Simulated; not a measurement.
# CH5ClGaNS: single points with varied inputs

Aim: run CH5ClGaNS under a spread of inputs, and see what each costs and gives.

The runs use an electronic-structure code, Gaussian basis; the settings change from run to run.

### Step 1. The molecule

The geometry comes from an earlier relaxation with PBE0-D4 in a triple-zeta def2 set; it is a stationary point, not always the lowest conformer.

SMILES `C[NH][Ga]([SH])[Cl]`, 10 atoms, charge 0, spin multiplicity 1.

Atoms are counted from 1 here; the program's logs count them from 0.

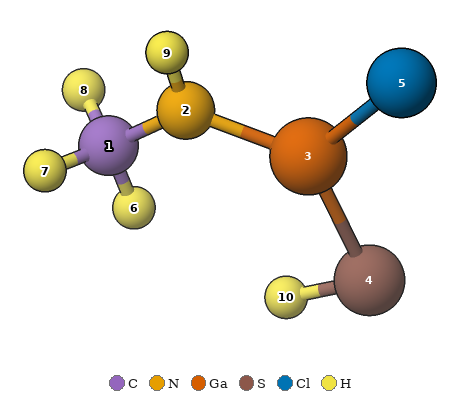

The structure; carbon purple, nitrogen amber, gallium orange, sulfur brown, chlorine blue, hydrogen yellow; atoms are numbered from 1 in the order of the file.

### Step 2. r2SCANh/def2-mTZVPP

This run has charge +1, multiplicity 2, restricted open-shell orbitals, D4 dispersion.

Contents of in.yaml:

```yaml
crystal:
  periodic: [false, false, false]
  atoms:
    - {symbol: C, position_ang: [-0.830293, 0.086927, 1.177924]}
    - {symbol: N, position_ang: [-0.346610, 0.781385, 0.009533]}
    - {symbol: Ga, position_ang: [0.779871, 0.180881, -1.260922]}
    - {symbol: S, position_ang: [1.694320, -1.805247, -1.316112]}
    - {symbol: Cl, position_ang: [1.254905, 1.535255, -2.845795]}
    - {symbol: H, position_ang: [-0.418523, -0.924372, 1.214966]}
    - {symbol: H, position_ang: [-0.535992, 0.585840, 2.108505]}
    - {symbol: H, position_ang: [-1.921810, -0.012969, 1.177860]}
    - {symbol: H, position_ang: [-0.694006, 1.722000, -0.086717]}
    - {symbol: H, position_ang: [1.101339, -2.200799, -0.176341]}
basis:
  gaussian: {orbitals: def2-mTZVPP}
total_charge: 1
magnetization: {spin_polarized: false, initial_magnetization: 1}
hamiltonian: {xc: {name: r2SCANh}, dispersion: d4}
output: {forces: true}
```

The run is started by

```bash
> dft run in.yaml --threads 4 --pin off --events-out ev --progress --plain --max-ram 10444MiB
```

Output (excerpt; [...] marks lines left out):

```text
Functional definition: r2SCANh
  name "r2SCANh"
  cite "Bursch, Neugebauer, Ehlert & Grimme, J. Chem. Phys. 156, 134105 (2022) doi:10.1063/5.0086040"
  cite "Furness, Kaplan, Ning, Perdew & Sun, J. Phys. Chem. Lett. 11, 8208 (2020) doi:10.1021/acs.jpclett.0c02405"
  cite "Furness, Kaplan, Ning, Perdew & Sun, J. Phys. Chem. Lett. 11, 9248 (2020) doi:10.1021/acs.jpclett.0c03077"
  parent r2scan
[...]
1445 factors; integrals over basis functions are off by at most 1.3e-3 eV
[...]
mean field -78336.29225776 eV, -2878.8056422269 hartree, gradient 1.5e-5 eV, S^2 0.750000; 5 other end points of the search recorded, 0 dependent functions left out
[...]
reference -78336.29226936 eV, -2878.8056426531 hartree; 41, 40 occupied and 117, 118 virtual orbitals, 1445 factors
Total energy: -78336.35736487 eV, -2878.8080348688 hartree
Atom 0 at    -0.830293     0.086927     1.177924 Å, force     0.443288    -0.655861    -0.261778 eV/Å
Atom 1 at    -0.346610     0.781385     0.009533 Å, force    -1.364236     0.015172     2.020449 eV/Å
Atom 2 at     0.779871     0.180881    -1.260922 Å, force     1.886460    -0.549068    -2.431707 eV/Å
Atom 3 at     1.694320    -1.805247    -1.316112 Å, force    -0.215250     0.296750     0.126447 eV/Å
Atom 4 at     1.254905     1.535255    -2.845795 Å, force    -0.291116    -0.300151     0.625727 eV/Å
Atom 5 at    -0.418523    -0.924372     1.214966 Å, force     0.001000     0.130604    -0.079302 eV/Å
Atom 6 at    -0.535992     0.585840     2.108505 Å, force    -0.089418     0.353972    -0.076627 eV/Å
Atom 7 at    -1.921810    -0.012969     1.177860 Å, force    -0.102557     0.348299    -0.082862 eV/Å
Atom 8 at    -0.694006     1.722000    -0.086717 Å, force    -0.271163     0.551630     0.040296 eV/Å
Atom 9 at     1.101339    -2.200799    -0.176341 Å, force     0.002992    -0.191349     0.119359 eV/Å
Dipole moment:    -0.863007    -0.109523     1.348124 e Å
```

Wall time 36 s (4 threads of Intel Xeon at 2.50GHz, shared host); peak memory 0.75 GiB.

Largest force 3.126 eV/Å.

### Step 3. CAM-B3LYP/cc-pVTZ-DK

This run has atoms shaken by 0.08 Å, D3(BJ) dispersion.

Contents of in.yaml:

```yaml
crystal:
  periodic: [false, false, false]
  atoms:
    - {symbol: C, position_ang: [-1.022132, 0.066848, 1.184162]}
    - {symbol: N, position_ang: [-0.353163, 0.873813, 0.047879]}
    - {symbol: Ga, position_ang: [0.757002, 0.215818, -1.288743]}
    - {symbol: S, position_ang: [1.694947, -1.759517, -1.267897]}
    - {symbol: Cl, position_ang: [1.159069, 1.550221, -2.814486]}
    - {symbol: H, position_ang: [-0.330728, -0.913128, 1.234719]}
    - {symbol: H, position_ang: [-0.532147, 0.681520, 2.100242]}
    - {symbol: H, position_ang: [-1.955448, -0.064398, 1.284162]}
    - {symbol: H, position_ang: [-0.788887, 1.602498, 0.066884]}
    - {symbol: H, position_ang: [1.071702, -2.082301, -0.239676]}
basis:
  gaussian: {orbitals: cc-pVTZ-DK}
hamiltonian: {xc: {name: CAM-B3LYP}, dispersion: d3bj}
output: {forces: true}
```

The command is unchanged.

Output (excerpt; [...] marks lines left out):

```text
Functional definition: CAM-B3LYP
  name "CAM-B3LYP"
  cite "Yanai, Tew & Handy, Chem. Phys. Lett. 393, 51 (2004) doi:10.1016/j.cplett.2004.06.011"
  cite "Iikura, Tsuneda, Yanai & Hirao, J. Chem. Phys. 115, 3540 (2001) doi:10.1063/1.1383587"
  cite "Becke, Phys. Rev. A 38, 3098 (1988) doi:10.1103/PhysRevA.38.3098"
  cite "Lee, Yang & Parr, Phys. Rev. B 37, 785 (1988) doi:10.1103/PhysRevB.37.785"
  cite "Vosko, Wilk & Nusair, Can. J. Phys. 58, 1200 (1980) doi:10.1139/p80-159"
[...]
  # Exact exchange under (alpha + beta erf(omega r))/r, Becke's under what is left of 1/r.
[...]
1620 factors; their error is unknown
353 factors; integrals over basis functions are off by at most 1.4e-5 eV
[...]
mean field -78937.44287945 eV, -2900.8975200994 hartree, gradient 4.1e-5 eV, S^2 0.000000; 0 other end points of the search recorded, 0 dependent functions left out
[...]
Relativity: scalar
Atom 0 at    -1.022132     0.066848     1.184162 Å, force    13.336505     1.142519     0.892351 eV/Å
Atom 1 at    -0.353163     0.873813     0.047879 Å, force     4.321264   -12.116917     0.396266 eV/Å
Atom 2 at     0.757002     0.215818    -1.288743 Å, force    -1.227845    -0.069541     1.747207 eV/Å
Atom 3 at     1.694947    -1.759517    -1.267897 Å, force     1.471526     1.101037    -2.662658 eV/Å
Atom 4 at     1.159069     1.550221    -2.814486 Å, force     0.331056     0.754357    -0.929062 eV/Å
Atom 5 at    -0.330728    -0.913128     1.234719 Å, force    -2.289712     1.741593     0.061698 eV/Å
Atom 6 at    -0.532147     0.681520     2.100242 Å, force    -1.861391    -1.619585    -1.406193 eV/Å
Atom 7 at    -1.955448    -0.064398     1.284162 Å, force    -6.947746    -0.870199    -0.062657 eV/Å
Atom 8 at    -0.788887     1.602498     0.066884 Å, force    -5.528775    10.941631    -0.809297 eV/Å
Atom 9 at     1.071702    -2.082301    -0.239676 Å, force    -1.604882    -1.004896     2.772346 eV/Å
Dipole moment:    -0.346641    -0.107327     0.446223 e Å
```

It took 16 s on 4 threads of Intel Xeon at 2.50GHz, shared host; peak memory 1.1 GiB.

Largest force 13.415 eV/Å, dipole 2.76 D.

### Step 4. CAM-B3LYP/cc-pVDZ

Contents of in.yaml:

```yaml
crystal:
  periodic: [false, false, false]
  atoms:
    - {symbol: C, position_ang: [-0.830293, 0.086927, 1.177924]}
    - {symbol: N, position_ang: [-0.346610, 0.781385, 0.009533]}
    - {symbol: Ga, position_ang: [0.779871, 0.180881, -1.260922]}
    - {symbol: S, position_ang: [1.694320, -1.805247, -1.316112]}
    - {symbol: Cl, position_ang: [1.254905, 1.535255, -2.845795]}
    - {symbol: H, position_ang: [-0.418523, -0.924372, 1.214966]}
    - {symbol: H, position_ang: [-0.535992, 0.585840, 2.108505]}
    - {symbol: H, position_ang: [-1.921810, -0.012969, 1.177860]}
    - {symbol: H, position_ang: [-0.694006, 1.722000, -0.086717]}
    - {symbol: H, position_ang: [1.101339, -2.200799, -0.176341]}
basis:
  gaussian: {orbitals: cc-pVDZ}
hamiltonian: {xc: {name: CAM-B3LYP}}
```

Launched as before.

Output (excerpt; [...] marks lines left out):

```text
Functional definition: CAM-B3LYP
  name "CAM-B3LYP"
  cite "Yanai, Tew & Handy, Chem. Phys. Lett. 393, 51 (2004) doi:10.1016/j.cplett.2004.06.011"
  cite "Iikura, Tsuneda, Yanai & Hirao, J. Chem. Phys. 115, 3540 (2001) doi:10.1063/1.1383587"
  cite "Becke, Phys. Rev. A 38, 3098 (1988) doi:10.1103/PhysRevA.38.3098"
  cite "Lee, Yang & Parr, Phys. Rev. B 37, 785 (1988) doi:10.1103/PhysRevB.37.785"
  cite "Vosko, Wilk & Nusair, Can. J. Phys. 58, 1200 (1980) doi:10.1139/p80-159"
[...]
  # Exact exchange under (alpha + beta erf(omega r))/r, Becke's under what is left of 1/r.
[...]
1195 factors; integrals over basis functions are off by at most 1.4e-3 eV
366 factors; integrals over basis functions are off by at most 8.6e-6 eV
[...]
mean field -78349.30234267 eV, -2879.2837540287 hartree, gradient 2.1e-5 eV, S^2 0.000000; 0 other end points of the search recorded, 0 dependent functions left out
reference -78349.30247064 eV, -2879.2837587313 hartree; 41, 41 occupied and 75, 75 virtual orbitals, 1195 factors
Total energy: -78349.30247064 eV, -2879.2837587313 hartree
```

It took 4.8 s on 4 threads of Intel Xeon at 2.50GHz, shared host; peak memory 0.36 GiB.

### Step 5. PBE-QIDH/cc-pVTZ-DK

This run has charge -1, multiplicity 2.

Changes to in.yaml since step 4:

```diff
@@ -14,3 +14,6 @@
 basis:
-  gaussian: {orbitals: cc-pVDZ}
-hamiltonian: {xc: {name: CAM-B3LYP}}
+  gaussian: {orbitals: cc-pVTZ-DK}
+total_charge: -1
+magnetization: {spin_polarized: true, initial_magnetization: 1}
+hamiltonian: {xc: {name: PBE-QIDH}}
+output: {forces: true}
```

Launched as before.

Output (excerpt; [...] marks lines left out):

```text
Functional definition: PBE-QIDH
  name "PBE-QIDH"
  cite "Brémond, Sancho-García, Pérez-Jiménez & Adamo, J. Chem. Phys. 141, 031101 (2014) doi:10.1063/1.4890314"
  cite "Perdew, Burke & Ernzerhof, Phys. Rev. Lett. 77, 3865 (1996) doi:10.1103/PhysRevLett.77.3865"
[...]
1415 factors; integrals over basis functions are off by at most 1.3e-3 eV
[...]
mean field -78892.20865196 eV, -2899.2351929000 hartree, gradient 2.2e-6 eV, S^2 0.755077; 4 other end points of the search recorded, 0 dependent functions left out
21 core orbitals not correlated: weight in the atoms' cores, before any rotation towards them, 1.000 or more for the frozen orbitals, at most 0.000 for the correlated occupied ones
reference -78892.20866670 eV, -2899.2351934415 hartree; 21, 20 occupied and 199, 200 virtual orbitals, 1415 factors
second order -28.98729123 eV of doubles, -0.00000000 eV of singles
[...]
Relativity: scalar
Atom 0 at    -0.830293     0.086927     1.177924 Å, force    -0.204039     0.317602    -0.118726 eV/Å
Atom 1 at    -0.346610     0.781385     0.009533 Å, force    -1.020931     0.247080     0.828926 eV/Å
Atom 2 at     0.779871     0.180881    -1.260922 Å, force     0.420149     0.249867     0.967494 eV/Å
Atom 3 at     1.694320    -1.805247    -1.316112 Å, force     0.670828    -2.149684    -0.133796 eV/Å
Atom 4 at     1.254905     1.535255    -2.845795 Å, force     0.166708     1.438920    -1.718527 eV/Å
Atom 5 at    -0.418523    -0.924372     1.214966 Å, force     0.051997     0.062588    -0.069041 eV/Å
Atom 6 at    -0.535992     0.585840     2.108505 Å, force    -0.065076    -0.088366    -0.018136 eV/Å
Atom 7 at    -1.921810    -0.012969     1.177860 Å, force     0.084130    -0.056546     0.136846 eV/Å
Atom 8 at    -0.694006     1.722000    -0.086717 Å, force    -0.101319     0.036815     0.110636 eV/Å
Atom 9 at     1.101339    -2.200799    -0.176341 Å, force    -0.002446    -0.058277     0.014324 eV/Å
Dipole moment:    -0.539942     0.130912     0.435233 e Å
```

It took 2.2 min on 4 threads of Intel Xeon at 2.50GHz, shared host; peak memory 1.2 GiB.

Largest force 2.256 eV/Å, ⟨S²⟩ 0.755.

### Step 6. revPBE0/ANO-RCC-VTZP

Set apart from the defaults: multiplicity 3, atoms shaken by 0.08 Å, a point charge of 1.00 e beside it, D3(BJ) with three-body dispersion.

Contents of in.yaml:

```yaml
crystal:
  periodic: [false, false, false]
  atoms:
    - {symbol: C, position_ang: [-0.880566, 0.078704, 1.036267]}
    - {symbol: N, position_ang: [-0.230977, 0.845096, -0.058939]}
    - {symbol: Ga, position_ang: [0.741513, 0.019522, -1.245127]}
    - {symbol: S, position_ang: [1.681893, -1.810439, -1.264587]}
    - {symbol: Cl, position_ang: [1.291180, 1.536857, -2.845289]}
    - {symbol: H, position_ang: [-0.330937, -0.874170, 1.354658]}
    - {symbol: H, position_ang: [-0.596033, 0.521421, 1.956937]}
    - {symbol: H, position_ang: [-1.917592, 0.025146, 1.312225]}
    - {symbol: H, position_ang: [-0.664752, 1.686234, -0.083883]}
    - {symbol: H, position_ang: [1.007105, -2.118871, -0.073546]}
basis:
  gaussian: {orbitals: ANO-RCC-VTZP, point_charges: [{charge: 1.00, position_ang: [4.859, -0.349, -0.031]}]}
magnetization: {spin_polarized: true, initial_magnetization: 2}
hamiltonian: {xc: {name: revPBE0}, dispersion: d3bjatm}
output: {forces: true}
```

The command is unchanged.

Output (excerpt; [...] marks lines left out):

```text
Functional definition: revPBE0
  name "revPBE0"
  cite "Zhang & Yang, Phys. Rev. Lett. 80, 890 (1998) doi:10.1103/PhysRevLett.80.890"
  cite "Adamo & Barone, J. Chem. Phys. 110, 6158 (1999) doi:10.1063/1.478522"
  cite "Perdew, Burke & Ernzerhof, Phys. Rev. Lett. 77, 3865 (1996) doi:10.1103/PhysRevLett.77.3865"
[...]
2005 factors; their error is unknown
[...]
mean field -78923.28318999 eV, -2900.3771611094 hartree, gradient 1.7e-5 eV, S^2 2.007225; 7 other end points of the search recorded, 0 dependent functions left out
[...]
reference -78923.28326288 eV, -2900.3771637881 hartree; 42, 40 occupied and 199, 201 virtual orbitals, 2005 factors
Total energy: -78923.79206492 eV, -2900.3958619181 hartree
Relativity: scalar
Atom 0 at    -0.880566     0.078704     1.036267 Å, force     2.926534    -1.408879     0.696321 eV/Å
Atom 1 at    -0.230977     0.845096    -0.058939 Å, force    -3.309600    -2.021501     6.277413 eV/Å
Atom 2 at     0.741513     0.019522    -1.245127 Å, force     0.580470     0.433781    -5.677232 eV/Å
Atom 3 at     1.681893    -1.810439    -1.264587 Å, force     1.983691    -3.064532     1.780986 eV/Å
Atom 4 at     1.291180     1.536857    -2.845289 Å, force     0.203993    -0.194876     0.710741 eV/Å
Atom 5 at    -0.330937    -0.874170     1.354658 Å, force    -1.005363     0.587236    -1.706877 eV/Å
Atom 6 at    -0.596033     0.521421     1.956937 Å, force     0.708293     1.801534     1.212318 eV/Å
Atom 7 at    -1.917592     0.025146     1.312225 Å, force    -1.030289     0.114849    -1.381575 eV/Å
Atom 8 at    -0.664752     1.686234    -0.083883 Å, force    -1.468154     3.920725    -0.556662 eV/Å
Atom 9 at     1.007105    -2.118871    -0.073546 Å, force     0.784162     0.085240    -1.103195 eV/Å
Dipole moment:    -1.528164     0.351118     1.315824 e Å
```

It took 74 s on 4 threads of Intel Xeon at 2.50GHz, shared host; peak memory 1.6 GiB.

Largest force 7.379 eV/Å, dipole 9.83 D, ⟨S²⟩ 2.007.

(Part 1 of 2 ends here.)
